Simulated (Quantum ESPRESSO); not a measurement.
# Bands by layer and vacuum level of monolayer T-TaS2, strain +3 %, part 3 of 3

Aim: the bands that angle-resolved photoemission would see on monolayer T-TaS2, strain +3 %, and the vacuum level. The plain 1×1 cell leaves out the charge-density wave that the real sheet forms. Spin–orbit coupling is left out of the bands unless a step names it.

Quantum ESPRESSO 7.5; DFT, PBEsol, plane waves, ultrasoft GBRV pseudopotentials, scalar-relativistic.

So far: Set-up; Relaxing the atoms; Self-consistent run; Planar potential and vacuum level.

### 5. Bands by layer

The bands are solved at chosen points on the fixed potential, and their plane-wave coefficients give each state's share by layer.

bands.in

```
&control
  calculation = 'bands'
  prefix = 'pes'
  outdir = './tmp'
  pseudo_dir = './pp'
  verbosity = 'high'
/
&system
  ibrav = 0
  nat = 3
  ntyp = 2
  ecutwfc = 40.0
  ecutrho = 200.0
  occupations = 'smearing'
  nbnd = 21
  smearing = 'fd'
  degauss = 0.00147
  nspin = 2
  starting_magnetization(2) = -0.046
/
&electrons
  conv_thr = 1.8e-08
  mixing_beta = 0.3
  electron_maxstep = 120
  mixing_mode = 'local-TF'
  diago_full_acc = .true.
/
ATOMIC_SPECIES
S 32.0600 s_pbesol_v1.4.uspp.F.UPF
Ta 180.9479 ta_pbesol_v1.uspp.F.UPF
CELL_PARAMETERS angstrom
 3.450499990 0.000000000 0.000000000
 -1.725249990 2.988219250 0.000000000
 0.000000000 0.000000000 17.929998710
ATOMIC_POSITIONS crystal
S 0.333333510 0.666667010 0.581706670
Ta 0.000000000 0.000000000 0.500000040
S 0.666666720 0.333333450 0.418293390
K_POINTS crystal
48
 0.33333333 0.33333333 0.00000000 1
 0.31666667 0.31666667 0.00000000 1
 0.30000000 0.30000000 0.00000000 1
 0.28333333 0.28333333 0.00000000 1
 0.26666667 0.26666667 0.00000000 1
 0.25000000 0.25000000 0.00000000 1
 ! [... 40 more points ...]
 0.36666667 0.26666667 0.00000000 1
 0.35000000 0.30000000 0.00000000 1
```

The run is started by

```bash
$ OMP_NUM_THREADS=1 mpirun -n 4 pw.x -nk 4 -in bands.in > bands.out
```

Log:

```text
[banner, memory and clock lines left out]
Program PWSCF v.7.5 starts

          URL

     Atomic positions and unit cell read from directory:
     ./tmp/pes.save/

     Message from routine setup:
     using ibrav=0 with symmetry is DISCOURAGED, use correct ibrav instead

     G-vector sticks info

     bravais-lattice index     =            0
     lattice parameter (alat)  =       6.5205  a.u.
     unit-cell volume          =    1247.5885 (a.u.)^3
     number of atoms/cell      =            3
     number of atomic types    =            2
     number of electrons       =        25.00
     number of Kohn-Sham states=           21
     kinetic-energy cutoff     =      40.0000  Ry
     charge density cutoff     =     200.0000  Ry
     Exchange-correlation= SLA  PW   PSX  PSC
                           (   1   4  10   8   0   0   0)

     celldm(1)=   6.520500  celldm(2)=   0.000000  celldm(3)=   0.000000
     celldm(4)=   0.000000  celldm(5)=   0.000000  celldm(6)=   0.000000

     crystal axes: (cart. coord. in units of alat)
               a(1) = (   1.000000   0.000000   0.000000 )
               a(2) = (  -0.500000   0.866025   0.000000 )
               a(3) = (   0.000000   0.000000   5.196348 )

     reciprocal axes: (cart. coord. in units 2 pi/alat)
               b(1) = (  1.000000  0.577351 -0.000000 )
               b(2) = (  0.000000  1.154701  0.000000 )
               b(3) = (  0.000000 -0.000000  0.192443 )

     PseudoPot. # 1 for S  read from file:
     ./pp/s_pbesol_v1.4.uspp.F.UPF
     Pseudo is Ultrasoft + core correction, Zval =  6.0
     Generated by new atomic code, or converted to UPF format
     Using radial grid of  907 points,  6 beta functions with:
                l(1) =   0
                l(2) =   0
                l(3) =   1
                l(4) =   1
                l(5) =   2
                l(6) =   2
     Q(r) pseudized with  8 coefficients,  rinner =    1.300   1.300   1.300
                                                       1.300   1.300

     PseudoPot. # 2 for Ta read from file:
     ./pp/ta_pbesol_v1.uspp.F.UPF
     Pseudo is Ultrasoft + core correction, Zval = 13.0
     Generated by new atomic code, or converted to UPF format
     Using radial grid of  921 points,  7 beta functions with:
                l(1) =   0
                l(2) =   0
                l(3) =   1
                l(4) =   1
                l(5) =   2
                l(6) =   2
                l(7) =   3
     Q(r) pseudized with  6 coefficients,  rinner =    1.300   1.300   1.300
                                                       1.300   1.300   1.300
                                                       1.300

     atomic species   valence    mass     pseudopotential
     S                 6.00    32.06000     S ( 1.00)
     Ta               13.00   180.94790     Ta( 1.00)

     Starting magnetic structure
     atomic species   magnetization
     S               0.000
     Ta             -0.046

     12 Sym. Ops., with inversion, found

                                    s                        frac. trans.

      isym =  1     identity

 cryst.   s( 1) = (     1          0          0      )
                  (     0          1          0      )
                  (     0          0          1      )

 cart.    s( 1) = (  1.0000000  0.0000000  0.0000000 )
                  (  0.0000000  1.0000000  0.0000000 )
                  (  0.0000000  0.0000000  1.0000000 )

      isym =  2     180 deg rotation - cart. axis [1,0,0]

 cryst.   s( 2) = (     1          0          0      )
                  (    -1         -1          0      )
                  (     0          0         -1      )

 cart.    s( 2) = (  1.0000000 -0.0000000  0.0000000 )
                  (  0.0000000 -1.0000000  0.0000000 )
                  (  0.0000000  0.0000000 -1.0000000 )

      isym =  3     120 deg rotation - cryst. axis [0,0,1]

 cryst.   s( 3) = (     0          1          0      )
                  (    -1         -1          0      )
                  (     0          0          1      )

 cart.    s( 3) = ( -0.5000000 -0.8660258  0.0000000 )
[...]
isym =  4     120 deg rotation - cryst. axis [0,0,-1]

 cryst.   s( 4) = (    -1         -1          0      )
[...]
cart.    s( 4) = ( -0.5000000  0.8660258  0.0000000 )
[...]
isym =  5     180 deg rotation - cryst. axis [0,1,0]

 cryst.   s( 5) = (    -1         -1          0      )
[...]
cart.    s( 5) = ( -0.5000000 -0.8660258  0.0000000 )
[...]
isym =  6     180 deg rotation - cryst. axis [1,1,0]

 cryst.   s( 6) = (     0          1          0      )
[...]
cart.    s( 6) = ( -0.5000000  0.8660258  0.0000000 )
[...]
isym =  7     inversion

 cryst.   s( 7) = (    -1          0          0      )
[...]
cart.    s( 7) = ( -1.0000000 -0.0000000  0.0000000 )
[...]
isym =  8     inv. 180 deg rotation - cart. axis [1,0,0]

 cryst.   s( 8) = (    -1          0          0      )
[...]
cart.    s( 8) = ( -1.0000000  0.0000000  0.0000000 )
[...]
isym =  9     inv. 120 deg rotation - cryst. axis [0,0,1]

 cryst.   s( 9) = (     0         -1          0      )
[...]
k(    5) = (   0.2666667   0.4618804   0.0000000), wk =   0.0208333
        k(    6) = (   0.2500000   0.4330129   0.0000000), wk =   0.0208333
        k(    7) = (   0.2333333   0.4041454   0.0000000), wk =   0.0208333
        k(    8) = (   0.2166667   0.3752779   0.0000000), wk =   0.0208333
        k(    9) = (   0.2000000   0.3464103   0.0000000), wk =   0.0208333
        k(   10) = (   0.1833333   0.3175428   0.0000000), wk =   0.0208333
[...]
cryst. coord.
[...]
k(   44) = (   0.4166667   0.1666667   0.0000000), wk =   0.0208333
        k(   45) = (   0.4000000   0.2000000   0.0000000), wk =   0.0208333
        k(   46) = (   0.3833333   0.2333333   0.0000000), wk =   0.0208333
        k(   47) = (   0.3666667   0.2666667   0.0000000), wk =   0.0208333
        k(   48) = (   0.3500000   0.3000000   0.0000000), wk =   0.0208333

     Dense  grid:    59715 G-vectors     FFT dimensions: (  30,  30, 160)

     Smooth grid:    42479 G-vectors     FFT dimensions: (  27,  27, 144)

     Dynamical RAM for                 wfc:       1.71 MB

     Dynamical RAM for     wfc (w. buffer):       1.71 MB

     Dynamical RAM for           str. fact:       1.82 MB

     Dynamical RAM for           local pot:       0.00 MB

     Dynamical RAM for          nlocal pot:       4.96 MB

     Dynamical RAM for                qrad:       4.24 MB

     Dynamical RAM for          rho,v,vnew:      12.06 MB

     Dynamical RAM for           G-vectors:       3.74 MB

     Dynamical RAM for          h,s,v(r/c):       0.08 MB

     Dynamical RAM for          <psi|beta>:       0.02 MB

     Dynamical RAM for                 psi:       3.42 MB

     Dynamical RAM for                hpsi:       3.42 MB

     Dynamical RAM for                spsi:       3.42 MB

     Dynamical RAM for      wfcinit/wfcrot:       3.43 MB

     Dynamical RAM for           addusdens:      82.23 MB

     Generating pointlists ...
     new r_m :   0.2956 (alat units)  1.9276 (a.u.) for type    1
     new r_m :   0.2956 (alat units)  1.9276 (a.u.) for type    2

     The potential is recalculated from file :
     ./tmp/pes.save/charge-density

     negative rho (up, down):  4.787E-02 4.787E-02
     Starting wfcs are   21 randomized atomic wfcs

     Band Structure Calculation
     Davidson diagonalization with overlap

     Computing kpt #:     1  of    24 on this pool

     Computing kpt #:     2  of    24 on this pool

     Computing kpt #:     3  of    24 on this pool

     Computing kpt #:     4  of    24 on this pool

     Computing kpt #:     5  of    24 on this pool

     Computing kpt #:     6  of    24 on this pool

     Computing kpt #:     7  of    24 on this pool

     Computing kpt #:     8  of    24 on this pool

     Computing kpt #:     9  of    24 on this pool

     Computing kpt #:    10  of    24 on this pool

[...]
Computing kpt #:    20  of    24 on this pool

     Computing kpt #:    21  of    24 on this pool

     Computing kpt #:    22  of    24 on this pool

     Computing kpt #:    23  of    24 on this pool

     Computing kpt #:    24  of    24 on this pool

     ethr =  7.20E-11,  avg # of iterations = 58.1

     End of band structure calculation

 ------ SPIN UP ------------

          k = 0.3333 0.5774 0.0000 (  5262 PWs)   bands (ev):

   -69.2273 -35.8099 -35.8099 -35.5932 -13.0824 -13.0823  -5.7184  -5.5045
    -5.5044  -3.7808  -3.7807  -3.6053   0.6647   1.4021   1.4021   3.9552
     3.9553   6.2518   7.8460   7.8460   7.9549

          k = 0.3167 0.5485 0.0000 (  5304 PWs)   bands (ev):

   -69.2274 -35.8204 -35.7987 -35.5935 -13.1134 -13.0610  -5.8301  -5.5085
    -5.3568  -3.8528  -3.7747  -3.5421   0.6418   1.3063   1.5218   3.7353
     4.1931   6.2517   7.6222   7.6820   8.2731

          k = 0.3000 0.5196 0.0000 (  5316 PWs)   bands (ev):

   -69.2275 -35.8284 -35.7871 -35.5941 -13.1434 -13.0626  -5.9566  -5.5039
    -5.1411  -3.9485  -3.8005  -3.4259   0.5992   1.2083   1.6605   3.5395
     4.4423   6.2528   7.3484   7.4636   8.5426

          k = 0.2833 0.4907 0.0000 (  5312 PWs)   bands (ev):

   -69.2277 -35.8336 -35.7754 -35.5950 -13.1717 -13.0905  -6.0325  -5.4955
    -4.9236  -4.0238  -3.8609  -3.2914   0.5540   1.1108   1.7834   3.3851
     4.6752   6.2574   7.0969   7.2416   8.2488

          k = 0.2667 0.4619 0.0000 (  5315 PWs)   bands (ev):

   -69.2280 -35.8358 -35.7637 -35.5965 -13.1975 -13.1461  -6.0504  -5.4882
    -4.7175  -4.0645  -3.9529  -3.1445   0.5042   1.0152   1.8766   3.2769
     4.8531   6.2679   6.8919   7.0549   7.8562

          k = 0.2500 0.4330 0.0000 (  5327 PWs)   bands (ev):

[...]
4.9268   6.2857   6.7611   6.9185   7.5101

          k = 0.2333 0.4041 0.0000 (  5313 PWs)   bands (ev):

[...]
4.8643   6.3046   6.7008   6.7995   7.2604

          k = 0.2167 0.3753 0.0000 (  5329 PWs)   bands (ev):

[...]
4.6823   6.2760   6.6387   6.6720   7.1351

          k = 0.2000 0.3464 0.0000 (  5339 PWs)   bands (ev):

[...]
4.4272   6.1072   6.4958   6.6563   6.9965

          k = 0.1833 0.3175 0.0000 (  5325 PWs)   bands (ev):

[...]
4.1401   5.8569   6.2769   6.7269   6.7927

[...]
------ SPIN DOWN ----------

[...]
k = 0.4167 0.4330 0.0000 (  5314 PWs)   bands (ev):

[...]
4.6990   5.8704   6.0687   7.7583   8.0948

          k = 0.4000 0.4619 0.0000 (  5304 PWs)   bands (ev):

[...]
4.6522   6.1587   6.2465   7.7397   8.3656

          k = 0.3833 0.4907 0.0000 (  5308 PWs)   bands (ev):

[...]
-4.8097  -3.9833  -3.8916  -3.3023   0.3219   1.5129   1.6232   3.5161
     4.5437   6.2162   6.6452   7.7943   8.4835

          k = 0.3667 0.5196 0.0000 (  5302 PWs)   bands (ev):

   -69.2273 -35.8312 -35.7848 -35.5937 -13.1747 -13.0204  -6.0532  -5.4571
    -5.0938  -3.9030  -3.8545  -3.4186   0.5032   1.4009   1.5665   3.5988
     4.3804   6.2424   7.0580   7.8759   8.4051

          k = 0.3500 0.5485 0.0000 (  5302 PWs)   bands (ev):

   -69.2272 -35.8208 -35.7980 -35.5933 -13.1220 -13.0511  -5.8541  -5.4880
    -5.3533  -3.8216  -3.8113  -3.5368   0.6262   1.3536   1.4910   3.7505
     4.1775   6.2506   7.4751   7.9113   8.1861

     XML data file, pseudopotentials, collected wavefunctions

                                        0.00s GPU  (    1399 calls)
```

The job ended after 54 s (4 MPI ranks of Intel Xeon at 2.70GHz, shared host; 3.6 min of CPU time).

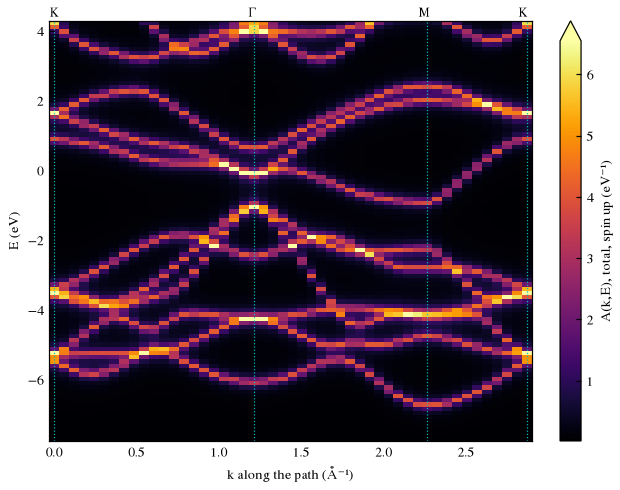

A(k,E), total, spin up over k along the path and E. Zero: Fermi level.

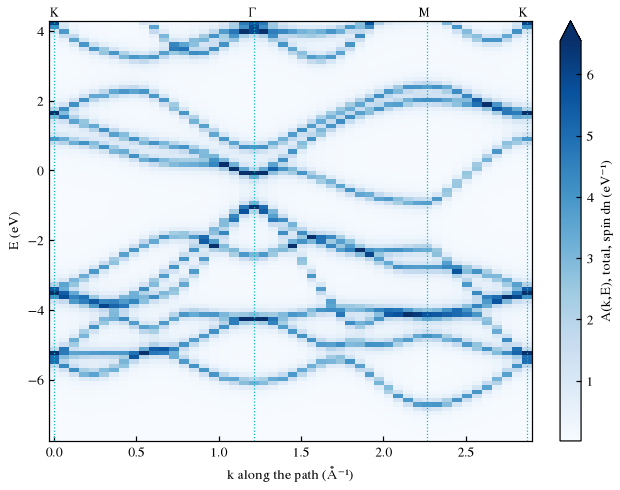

A(k,E), total, spin dn over k along the path and E. Zero: Fermi level.

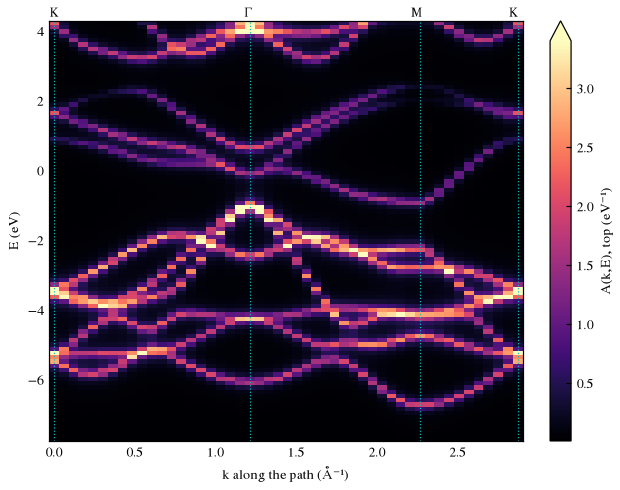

A(k,E), top over k along the path and E. Zero: Fermi level.

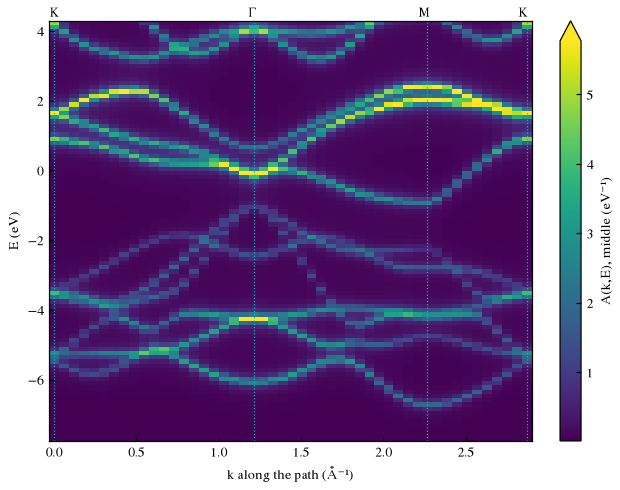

A(k,E), middle over k along the path and E. Zero: Fermi level.

Peaks of A(k,E) at the labelled points: for each region the eleven nearest the zero at most, each over 6 % of that point's highest, and the highest may be left out; weight and spread sum the levels within three half widths or 0.3 eV, so near peaks share levels. Peaks of the spectral function, the first 40 of 66 rows:

| point | weight on | E (eV) | A (1/eV) | weight near the peak | rms spread of levels (eV) |
| --- | --- | --- | --- | --- | --- |
| K | total | -5.48 | 9.944 | 6 | 0.101 |
| K | total | -5.28 | 16.93 | 6 | 0.101 |
| K | total | -3.56 | 17.3 | 6 | 0.083 |
| K | total | -3.4 | 10.89 | 6 | 0.083 |
| K | total | 0.88 | 8.083 | 2 | 0 |
| K | total | 1.62 | 15.96 | 4 | 0 |
| K | total | 4.18 | 15.93 | 4 | 0 |
| K | top | -5.48 | 2.771 | 1.57 | 0.103 |
| K | top | -5.28 | 4.253 | 1.57 | 0.103 |
| K | top | -3.56 | 4.824 | 1.832 | 0.086 |
| K | top | -3.4 | 3.729 | 1.832 | 0.086 |
| K | top | 0.88 | 0.542 | 0.13 | 0 |
| K | top | 1.62 | 2.228 | 0.56 | 0 |
| K | top | 4.18 | 2.889 | 0.725 | 0 |
| K | middle | -5.48 | 1.569 | 1.126 | 0.093 |
| K | middle | -5.28 | 3.5 | 1.126 | 0.093 |
| K | middle | -3.56 | 4.756 | 1.286 | 0.05 |
| K | middle | 0.88 | 4.773 | 1.185 | 0 |
| K | middle | 1.62 | 8.646 | 2.166 | 0 |
| K | middle | 4.18 | 6.662 | 1.672 | 0 |
| Γ | total | -6.06 | 7.994 | 2 | 0 |
| Γ | total | -4.24 | 15.95 | 4 | 0 |
| Γ | total | -2.46 | 8.074 | 2 | 0 |
| Γ | total | -1.04 | 16.09 | 4 | 0 |
| Γ | total | -0.1 | 16.12 | 4 | 0 |
| Γ | total | 0.64 | 8.205 | 2 | 0 |
| Γ | total | 4.04 | 17.31 | 6 | 0.09 |
| Γ | total | 4.22 | 10.81 | 6 | 0.09 |
| Γ | top | -6.06 | 2.007 | 0.502 | 0 |
| Γ | top | -4.24 | 3.131 | 0.784 | 0 |
| Γ | top | -2.46 | 2.517 | 0.624 | 0 |
| Γ | top | -1.04 | 6.364 | 1.592 | 0 |
| Γ | top | -0.1 | 1.527 | 0.365 | 0 |
| Γ | top | 0.64 | 2.047 | 0.505 | 0 |
| Γ | top | 4.04 | 5.088 | 1.806 | 0.091 |
| Γ | top | 4.22 | 3.351 | 1.806 | 0.091 |
| Γ | middle | -6.06 | 3.35 | 0.839 | 0 |
| Γ | middle | -4.24 | 6.811 | 1.71 | 0 |
| Γ | middle | -2.46 | 1.48 | 0.364 | 0 |
| Γ | middle | -1.04 | 1.068 | 0.246 | 0 |

States with weight above 0.08 nearest the zero at K of the zone, within the window kept, -6.7 to 4.3 eV (levels that the program groups as degenerate share a row):

| E (eV) | weight, total | weight, top | weight, middle | spin |
| --- | --- | --- | --- | --- |
| -3.56 | 2.00 | 0.54 | 0.59 | down |
| -3.56 | 2.00 | 0.54 | 0.59 | up |
| -3.38 | 1.00 | 0.37 | 0.06 | down |
| -3.38 | 1.00 | 0.37 | 0.06 | up |
| 0.89 | 1.00 | 0.07 | 0.59 | down |
| 0.89 | 1.00 | 0.07 | 0.59 | up |
| 1.62 | 2.00 | 0.28 | 1.08 | down |
| 1.62 | 2.00 | 0.28 | 1.08 | up |
| 4.18 | 2.00 | 0.36 | 0.84 | down |
| 4.18 | 2.00 | 0.36 | 0.84 | up |

States with weight above 0.08 nearest the zero at Γ of the zone, within the window kept, -6.7 to 4.3 eV (levels that the program groups as degenerate share a row):

| E (eV) | weight, total | weight, top | weight, middle | spin |
| --- | --- | --- | --- | --- |
| -2.46 | 1.00 | 0.31 | 0.18 | down |
| -2.46 | 1.00 | 0.31 | 0.18 | up |
| -1.04 | 2.00 | 0.80 | 0.12 | down |
| -1.04 | 2.00 | 0.80 | 0.12 | up |
| -0.10 | 2.00 | 0.18 | 1.23 | up |
| -0.10 | 2.00 | 0.18 | 1.23 | down |
| 0.64 | 1.00 | 0.25 | 0.27 | up |
| 0.64 | 1.00 | 0.25 | 0.27 | down |
| 4.03 | 2.00 | 0.58 | 0.73 | down |
| 4.03 | 2.00 | 0.58 | 0.73 | up |

States with weight above 0.08 nearest the zero at M of the zone, within the window kept, -6.7 to 4.3 eV (levels that the program groups as degenerate share a row):

| E (eV) | weight, total | weight, top | weight, middle | spin |
| --- | --- | --- | --- | --- |
| -2.80 | 1.00 | 0.30 | 0.20 | down |
| -2.80 | 1.00 | 0.30 | 0.20 | up |
| -2.25 | 1.00 | 0.33 | 0.10 | down |
| -2.25 | 1.00 | 0.33 | 0.10 | up |
| -0.92 | 1.00 | 0.20 | 0.32 | down |
| -0.92 | 1.00 | 0.20 | 0.32 | up |
| 2.00 | 1.00 | 0.01 | 0.84 | down |
| 2.00 | 1.00 | 0.01 | 0.84 | up |
| 2.41 | 1.00 | 0.03 | 0.72 | down |
| 2.41 | 1.00 | 0.03 | 0.72 | up |

### 6. Results

```
work function : 5.10 eV
```

The Fermi level of monolayer T-TaS2, strain +3 % lies 5.10 eV below the vacuum. This material forms a charge-density wave below an ordering temperature, which the 1×1 cell can't hold. The k-mesh is coarse for a metal, so the DOS at the Fermi level and fine peaks carry mesh artefacts. The strain counts from the parent's lattice, not from this functional's own. Small or evenly spaced maxima in the DOS and spectra can be ripples of the k-mesh. Spin–orbit coupling is left out, which matters for the heavy atoms here.

[Logs are printed without paths, hosts, clocks, repeated set-up lines and the standing remarks that a program may print on its own settings, such as how far it seeks lower states.]

[Hosts, paths, dates, database ids (printed as entryN), source tags and the programs' standing remarks are cut or masked in the printed files.]

[Maps of the electrostatic potential energy from the unnamed code leave out the sawtooth potential of an applied field or a dipole correction, so their vacuum need not be flat; work functions include it.]
